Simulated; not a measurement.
Run report: InGaAs2, single-point calculation

The run: single-point calculation of InGaAs2 (4 atoms in the cell). Method and program: DFT r2SCAN, scalar-relativistic, plane waves, PAW, no spin polarisation.

The structure was made by swapping elements on the sites of another compound; it need not be a known phase. It belongs to a series of runs on one base structure; here: P -> As on all its sites, cell and atoms relaxed. Figures and captions count atoms from 1; the log counts them from 0 in places.

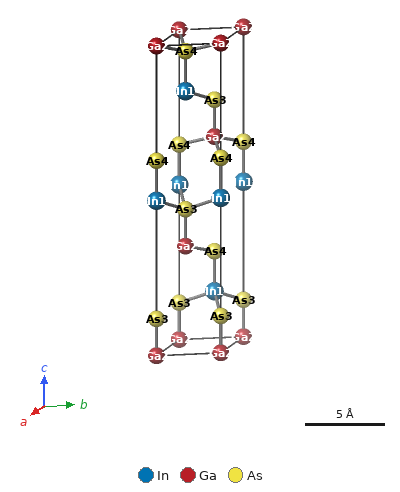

Figure 1. The structure as given in the input (ball-and-stick view of the cell 3 times as large as that of the calculation, set on its symmetry axes, seen slightly off an axis; atoms are numbered from 1 in the order of the input). An atom can appear more than once, as a periodic image.

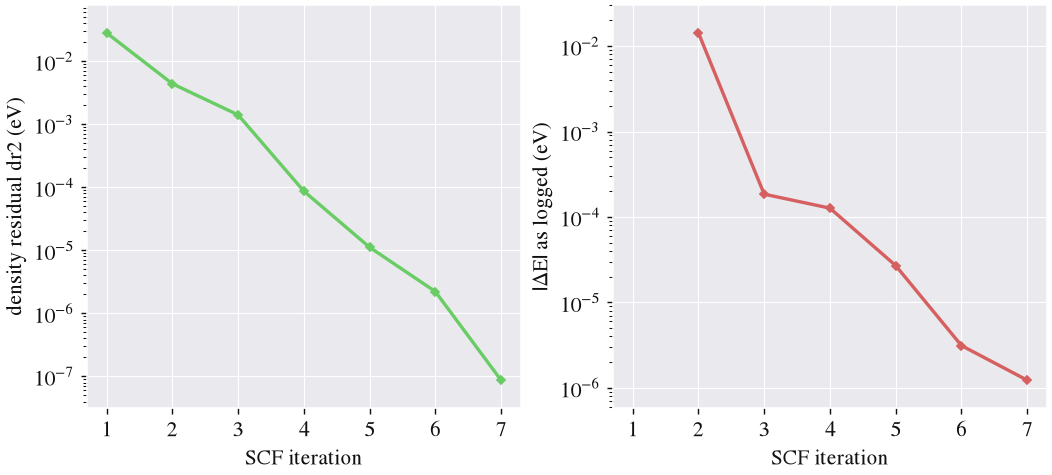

Figure 2. Convergence of the self-consistent field: density residual dr2 and size of the energy change against the SCF iteration. The residual falls at every step.

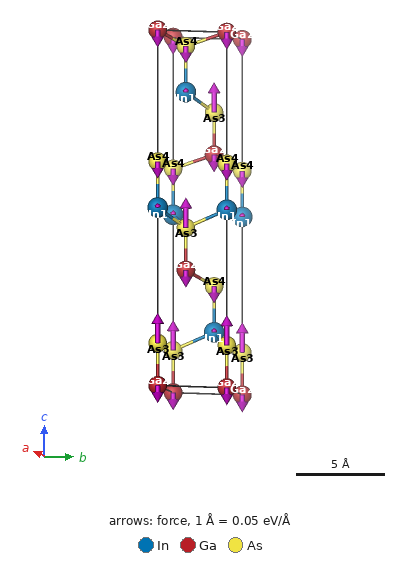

Figure 3. Forces on the atoms as pink arrows (ball-and-stick view of the cell 3 times as large as that of the calculation, set on its symmetry axes, seen at an oblique angle; atoms are numbered from 1 in the order of the input). The largest act on As3 (0.09 eV/Å); Ga2 (0.05 eV/Å); As4 (0.05 eV/Å). The geometry is not a stationary point of this energy.

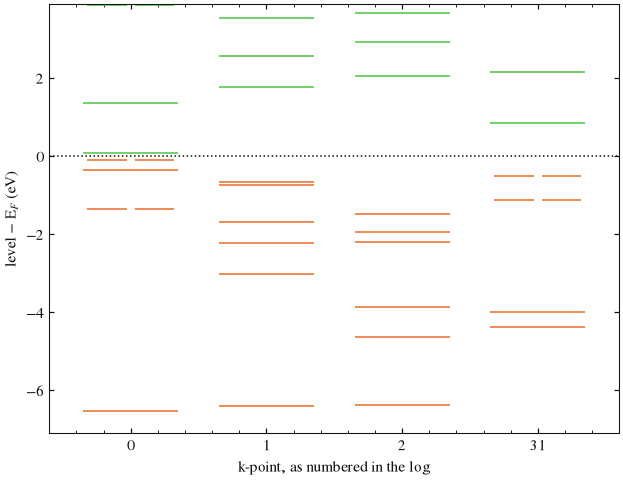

Figure 4. Kohn–Sham levels near the Fermi level (dotted) at the few k-points that the log prints; levels within 0.02 eV of each other stand side by side. Among these points the highest filled and lowest empty levels are 0.17 eV apart, which is the gap on the mesh.

The input and output of the run follow.

Input file
```yaml
crystal:
  lattice:
    - [2.0732873171, 1.1970129906, 6.8061831328]
    - [-2.0732873171, 1.1970129906, 6.8061831328]
    - [0.0, -2.3940259812, 6.8061831328]
  atoms:
    - { symbol: In, position: [0.5006061732, 0.5006061732, 0.5006061732] }
    - { symbol: Ga, position: [0.00023913, 0.00023913, 0.00023913] }
    - { symbol: As, position: [0.1193019153, 0.1193019153, 0.1193019153] }
    - { symbol: As, position: [0.6298517815, 0.6298517815, 0.6298517815] }
basis:
  ecutwfc: 500
kpoints:
  mp_grid: { grid: [6, 6, 6] }
hamiltonian:
  xc: r2scan
scf:
  occupations: { method: gaussian, width: 0.1 }
output:
  forces: true
  stress: true
  eigenvalues: true
```

Launch command:
```bash
dft run input.yaml --threads 2 --pin off --max-ram 5120MiB --backend cpu --events-out ev --progress --plain --runs-dir out
```

What the program printed
```
basis.fft_grid_basis auto: the FFT boxes are laid along the combinations [[1, 0, -1], [0, 1, -1], [0, 0, 1]] of the cell's own vectors, 4.147, 4.147 and 7.215 Å long. The dense box has 32×32×54 points. Along the cell's own vectors, as sized, it would have 54×54×54, 2.85 times as many. Of the 6 symmetry operations that the crystal satisfies within crystal.symmetry.tolerance (time reversal apart; of a slab, those that keep its plane) the dense box along the cell's own vectors carries 6, and the one as laid loses 4 of those. basis.fft_grid_basis: typed keeps the cell's own vectors: state it where this run's energies or levels are differenced outside the engine with another run's, or held beside a run that keeps those vectors.
Engine: dft, aarch64-unknown-linux-gnu
Pseudopotentials: kind: paw
Pseudopotential: In, paw, valence charge 13, recommended cutoff 500 eV (meta_gga), In.paw
Pseudopotential: Ga, paw, valence charge 13, recommended cutoff 500 eV (meta_gga), Ga.paw
Pseudopotential: As, paw, valence charge 15, recommended cutoff 500 eV (meta_gga), As.paw
Functional definition: r2SCAN
  parameter k0 = 0.174
  parameter k1 = 0.065
  parameter a1 = 4.9479
  exchange = r2scan_x(k0 = k0, k1 = k1, a1 = a1)
  correlation = r2scan_c
Crystal: 4 atoms, lattice volume = 101.348 Å³
Basis set: ecut = 500 eV, 2539 PW (Γ), FFT grids on a1−a3, a2−a3, a3, exchange–correlation on 128×128×216 points (64 copies of the dense FFT grid, shifted against one another)
Bands: 34, of which v1, the nominal top of the filled ones, is band 28 counted from 1 (27 counted from 0)
Symmetry: 6 space group operations
Space group: R3m (ITA 160), of the structure as read, at distance tolerance 4.7e-5 Å
k-points: 32 of 216 (time reversal used)
Non-local potential: In, projectors of the file, l = 0: 2, l = 1: 2, l = 2: 2, l = 3: 2
Non-local potential: Ga, projectors of the file, l = 0: 2, l = 1: 2, l = 2: 3, l = 3: 1
Non-local potential: As, projectors of the file, l = 0: 2, l = 1: 2, l = 2: 3, l = 3: 1
PAW form: soft (Blöchl's): semilocal exchange-correlation on the pseudo side does not see the compensation charge
PAW frozen core: In, regenerated for the run's functional (the file was generated under x = pbe(κ = 0.804, μ = 0.2195149727645171), c = pbe(β = 0.06672455060314922))
PAW frozen core: Ga, regenerated for the run's functional (the file was generated under x = pbe(κ = 0.804, μ = 0.2195149727645171), c = pbe(β = 0.06672455060314922))
PAW frozen core: As, regenerated for the run's functional (the file was generated under x = pbe(κ = 0.804, μ = 0.2195149727645171), c = pbe(β = 0.06672455060314922))
PAW one-centre angular grid: In, 590 points (default); XC on 289 of its mesh's 2783 points in the sphere
PAW one-centre angular grid: Ga, 590 points (default); XC on 160 Gauss nodes
PAW one-centre angular grid: As, 590 points (default); XC on 160 Gauss nodes
Initial density: superposition of atomic densities (neutral atoms: chi_scale 0, normalization atom), corrected by the library's trained network
Initial wavefunctions: pseudopotential atomic-orbital guess
Functional: x = r2scan, c = r2scan; τ floored in thin density (d = 2e-4 eV/Å³)
SCF iter   1: F=—  HF=-19132.764827 eV  |F-HF|=—  |Δ(HF+E_count)|=         —  Δρ=7.19e-3  dr2=2.82e-2  dr2_τ=1.32e-2  ethr=1.77e-3  ⟨swp⟩=6.0  Hψ=4447  notcnv=0
preconditioner: auto → Resta (q_TF=auto, 2.471 Å⁻¹)  ε∞=3.2  [insulator: Δε(μ)=0.170 eV  Ē_g=15.061 eV  σ=0.100 eV  W_gap=0.76  n_scr=28 (ndim 8)  ℏωp=22.1 eV  f_vac=0.097  D(μ)=0.07/eV (n_scr^D=0)  ε∞_Penn≈3.2]
SCF iter   2: F=—  HF=-19132.779122 eV  |F-HF|=—  |Δ(HF+E_count)|=   1.43e-2  Δρ=2.38e-3  dr2=4.40e-3  dr2_τ=1.17e-4  ethr=5.04e-5  ⟨swp⟩=2.0  Hψ=2386  notcnv=0  defer=45
SCF iter   3: F=—  HF=-19132.778936 eV  |F-HF|=—  |Δ(HF+E_count)|=   1.85e-4  Δρ=1.52e-3  dr2=1.41e-3  dr2_τ=1.84e-5  ethr=7.86e-6  ⟨swp⟩=2.1  Hψ=1578  notcnv=0  defer=13
automatic band count: iteration 3 solves 33 bands in place of 34: the levels show a gap, and the empty bands left out lie too high to hold charge; the band table lists the bands solved (type scf.n_extra_bands for more)
SCF iter   4: F=—  HF=-19132.779064 eV  |F-HF|=—  |Δ(HF+E_count)|=   1.27e-4  Δρ=2.74e-4  dr2=8.70e-5  dr2_τ=1.66e-6  ethr=2.52e-6  ⟨swp⟩=2.0  Hψ=1617  notcnv=0  defer=13
SCF iter   5: F=—  HF=-19132.779091 eV  |F-HF|=—  |Δ(HF+E_count)|=   2.70e-5  Δρ=9.18e-5  dr2=1.12e-5  dr2_τ=1.70e-7  ethr=1.55e-7  ⟨swp⟩=2.0  Hψ=1940  notcnv=0  defer=13
SCF iter   6: F=—  HF=-19132.779094 eV  |F-HF|=—  |Δ(HF+E_count)|=   3.13e-6  Δρ=4.04e-5  dr2=2.22e-6  dr2_τ=3.03e-8  ethr=2.00e-8  ⟨swp⟩=2.0  Hψ=1940  notcnv=0  defer=13
SCF iter   7: F=-19132.779095 eV  HF=-19132.779095 eV  |F-HF|=4.17e-8  |Δ(HF+E_count)|=   1.23e-6  Δρ=7.92e-6  dr2=8.72e-8  dr2_τ=1.53e-9  ethr=1.79e-10  ⟨swp⟩=5.1  Hψ=4727  notcnv=0
SCF 1 converged in 7 iterations: F = -19132.779095 eV  dr2 = 8.72e-8
  greatest PAW one-centre occupation: 0.999 electrons in one spin orbital (limit 2), on the As atom at site 3 (counted from 0), in its partial waves of l = 2
SCF converged after 7 iterations
Free energy (F): -19132.779095 eV
Harris-Foulkes:  -19132.779095 eV  (|F-HF|=4.17e-8)
Internal energy: -19132.778714 eV  (E = F + TS)
E sigma→0 (E₀):  -19132.778904 eV
Entropy (-TS):   -0.000381 eV (-0.095 meV/atom)
Fermi energy:    7.856754 eV
--- Per-component energies (eV) ---
  E_band       = -667.872028
  E_kinetic    = 564.940727
  E_local      = -7266.316100  (includes V_loc(G=0)·N_el)
  E_nonlocal   = -544.748529
  E_hartree    = 3596.969720
  E_xc         = -411.358252
  E_vxc        = -334.417029  (∫ρ·V_xc dr)
  E_paw        = -9885.431589  (= ΣΔE_a)
  E_vpaw       = -300.539527  (= ΣTr[D̂ρ^β])
  E_aug_tail   = -0.000048  (compensation charges beyond the density's cutoff)
  E_vtau       = 19.268372  (kinetic-family band-sum trace: ∫τ·v_τ [+ j·A + Jᵃ·Aᵃ] dr)
  E_ewald      = -5184.232303
  E_core_change = -2.602340  (= ΣΔE_core)
  E_smearing   = -0.000381  (= −TS)
  E_closure    = 0.000000  (closes the sum)
  Σ components = -19132.779095   (vs F -19132.779095, Δ=0.00e0)
--- Forces (eV/Å), atoms counted from 1 ---
  atom   1  In     0.00000000    -0.00000000     0.01311923
  atom   2  Ga     0.00000000    -0.00000000    -0.05105907
  atom   3  As     0.00000000     0.00000000     0.08700904
  atom   4  As     0.00000000    -0.00000000    -0.04906348
  max |Σ_I F_I| component: 5.73e-6 eV/Å
--- Stress (GPa, compression-positive) ---
        0.730928       0.000000       0.000000
        0.000000       0.730928       0.000000
        0.000000       0.000000       0.623714
  P = ⅓ Tr σ = 0.6952 GPa (6.952 kbar)
--- Band table (eV; the first three rows and the last of 32) ---
  k-point 0: bands = ["-28.1951", "-28.1951", "-28.1930", "-28.1843", "-28.1843", "-27.8756", "-27.8661", "-27.8661", "-27.8509", "-27.8509", "-7.6992", "-7.6317", "-7.6317", "-7.5721", "-7.5721", "-7.2403", "-7.1743", "-7.1743", "-7.0406", "-7.0406", "-5.0254", "-3.3375", "1.3184", "6.4903", "6.4903", "7.5048", "7.7564", "7.7564", "7.9246", "9.2112", "11.7300", "11.7300", "11.7973"]
  k-point 1: bands = ["-28.1951", "-28.1949", "-28.1929", "-28.1843", "-28.1842", "-27.8754", "-27.8662", "-27.8661", "-27.8509", "-27.8507", "-7.6984", "-7.6415", "-7.6260", "-7.5746", "-7.5714", "-7.2565", "-7.1767", "-7.1598", "-7.0487", "-7.0389", "-4.7371", "-3.1615", "1.4624", "4.8262", "5.6218", "6.1668", "7.1086", "7.1954", "9.6119", "10.4118", "11.3897", "12.3521", "12.5841"]
  k-point 2: bands = ["-28.1952", "-28.1945", "-28.1926", "-28.1844", "-28.1841", "-27.8752", "-27.8663", "-27.8660", "-27.8509", "-27.8503", "-7.7004", "-7.6576", "-7.6155", "-7.5791", "-7.5688", "-7.3085", "-7.1567", "-7.1355", "-7.0621", "-7.0302", "-3.9760", "-2.8365", "1.4734", "3.2136", "3.9818", "5.6663", "5.9209", "6.3808", "9.9150", "10.7833", "11.5196", "13.4071", "13.5253"]
  k-point 31: bands = ["-28.1951", "-28.1951", "-28.1930", "-28.1843", "-28.1843", "-27.8756", "-27.8661", "-27.8661", "-27.8509", "-27.8509", "-7.6962", "-7.6311", "-7.6311", "-7.5717", "-7.5717", "-7.2510", "-7.1753", "-7.1753", "-7.0409", "-7.0409", "-4.5053", "-4.1778", "3.4716", "3.8613", "6.7224", "6.7224", "7.3445", "7.3445", "8.6912", "10.0175", "12.2548", "12.2548", "12.8310"]
```

Key numbers

- outcome: converged
- space group (tolerance 0.01 Å): R3m (160)
- electrons treated: 56
- free energy: −19132.7791 eV
- Fermi energy: 7.857 eV
- gap on the k-point mesh: 0.17 eV
- pressure: 0.70 GPa
- largest force (length of the vector): 0.087 eV/Å
- hardware: 2 threads of Arm Neoverse V2, 24 GiB of memory available, shared host
- wall time: 12 s (CPU time 23 s)
- peak memory: 0.6 GiB
